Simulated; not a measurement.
# CsLi2F3 (I4/mmm): comparison of functionals at one structure, by script

Aim: a comparison of functionals at one structure, for CsLi2F3 (I4/mmm), run from a script.

Program: an electronic-structure code through its Python package. The levels of theory stand in the script. These are calculated values, not measurements.

### Step 1. The structure

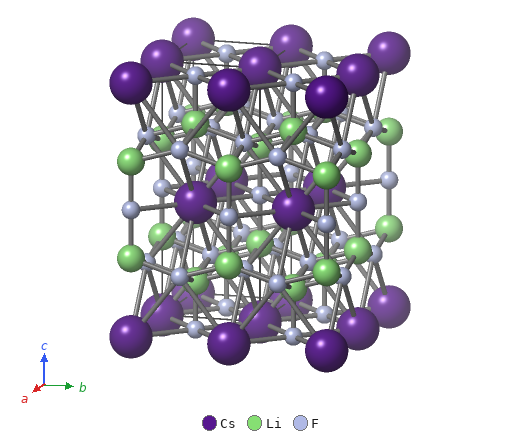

The starting structure, viewed slightly off an axis; caesium purple, lithium green, fluorine light blue. 2×2×1 cells are drawn. The cell is the conventional one. Atoms on cell faces are repeated.

The script holds or builds the structure itself.

### Step 2. Script

File xc.py:

```python
# -*- coding: utf-8 -*-
"""Functional comparison for CsLi2F3 (totals differ with the potentials too)."""

import dft
from tabulate import tabulate

lattice = dft.Lattice.of(
    [-2.028419, 2.028419, 5.142321],
    [2.028419, -2.028419, 5.142321],
    [2.028419, 2.028419, -5.142321],
)
sites = [
    ("Cs", [0.0, 0.0, 0.0]),
    ("Li", [0.690711, 0.690711, 0.0]),
    ("Li", [0.309289, 0.309289, 0.0]),
    ("F", [0.75, 0.25, 0.5]),
    ("F", [0.5, 0.5, 0.0]),
    ("F", [0.25, 0.75, 0.5]),
]
xtal = dft.Crystal(lattice=lattice)
for symbol, position in sites:
    xtal = xtal.atom(symbol, position)

job = (
    xtal.calculation()
    .occupations(dft.OccupationsMethod.FIXED)
    .kpoints(8, center="gamma")
    .basis(450)
    .stress()
)

rows = []
for value in ["lda", "blyp", "pbesol"]:
    data = job.functional(value).run(threads=1, backend="cpu").report
    rows.append((value, data["free_energy_ev"] / len(data["lattice"]["sites"]), data["n_iterations"], sum(data["stress_gpa"][i][i] for i in range(3)) / 3, data["n_kpoints"]))

print(tabulate(rows, headers=["functional", "F/atom (eV)", "iterations", "P (GPa)", "k-points"], floatfmt=".4f", tablefmt="github"))
```

### Step 3. What the engine is handed

The engine receives this input (first run):

```yaml
crystal:
  lattice:
    - [-2.028419, 2.028419, 5.142321]
    - [2.028419, -2.028419, 5.142321]
    - [2.028419, 2.028419, -5.142321]
  atoms:
    - { symbol: Cs, position: [0.0, 0.0, 0.0] }
    - { symbol: Li, position: [0.690711, 0.690711, 0.0] }
    - { symbol: Li, position: [0.309289, 0.309289, 0.0] }
    - { symbol: F, position: [0.75, 0.25, 0.5] }
    - { symbol: F, position: [0.5, 0.5, 0.0] }
    - { symbol: F, position: [0.25, 0.75, 0.5] }
basis:
  ecutwfc: 450.0
kpoints:
  mp_grid:
    grid: [8, 8, 8]
    shift: [0.0, 0.0, 0.0]
hamiltonian:
  xc: lda
scf:
  occupations:
    method: fixed
output:
  stress: true
```

### Step 4. The run

Run with:

```bash
> python xc.py
```

Log:

```text
| functional   |   F/atom (eV) |   iterations |   P (GPa) |   k-points |
|--------------|---------------|--------------|-----------|------------|
| lda          |    -1383.0316 |            7 |   -5.6218 |         59 |
| blyp         |    -1423.4616 |            7 |    1.3611 |         59 |
| pbesol       |    -1400.2612 |            7 |   -2.4631 |         59 |
```

Wall time 9.7 s (1 thread of Intel Xeon 6975P-C (Granite Rapids), shared host); peak memory 0.5 GiB.

### Step 5. What changed from run to run

The engine's inputs for the other runs:

Run 2, against run 1:

```diff
@@ -20 +20 @@
-  xc: lda
+  xc: blyp
```

Run 3, against run 1:

```diff
@@ -20 +20 @@
-  xc: lda
+  xc: pbesol
```

### Step 6. What each run gave

One row for each of the 3 runs:

```tsv
run	functional	energy (eV/atom)	pressure (GPa)	gap on the mesh (eV)	SCF cycles	CPU time (s)
1	lda	-1383.0316	-5.62	6.76	7	3
2	blyp	-1423.4616	1.36	7.22	7	3.1
3	pbesol	-1400.2612	-2.46	6.89	7	3
```

Totals hang on method, basis and potentials, so only like runs compare.

### Step 7. Outcome

```
             quantity                         value
        runs compared                             3
pressure at this cell  -5.6 (lda) to 1.4 GPa (blyp)
      gap on the mesh  6.76 (lda) to 7.22 eV (blyp)
```

From lowest to highest: LDA (-5.6 GPa), PBEsol (-2.5 GPa) and BLYP (1.4 GPa). At a fixed cell a lower pressure usually means a smaller equilibrium volume, so LDA prefers the smallest cell and BLYP the largest. Gaps by band count in the reports: LDA 6.76 eV, BLYP 7.22 eV and PBEsol 6.89 eV (Kohn-Sham values on this mesh, as a rule under measured gaps). Notes:
- Pressure is positive in compression.
- The structure comes from a database of computed cells and needn't be a stable or known phase.
- Total energies of different functionals can't be compared; pressures, moments and gaps at this one structure can.
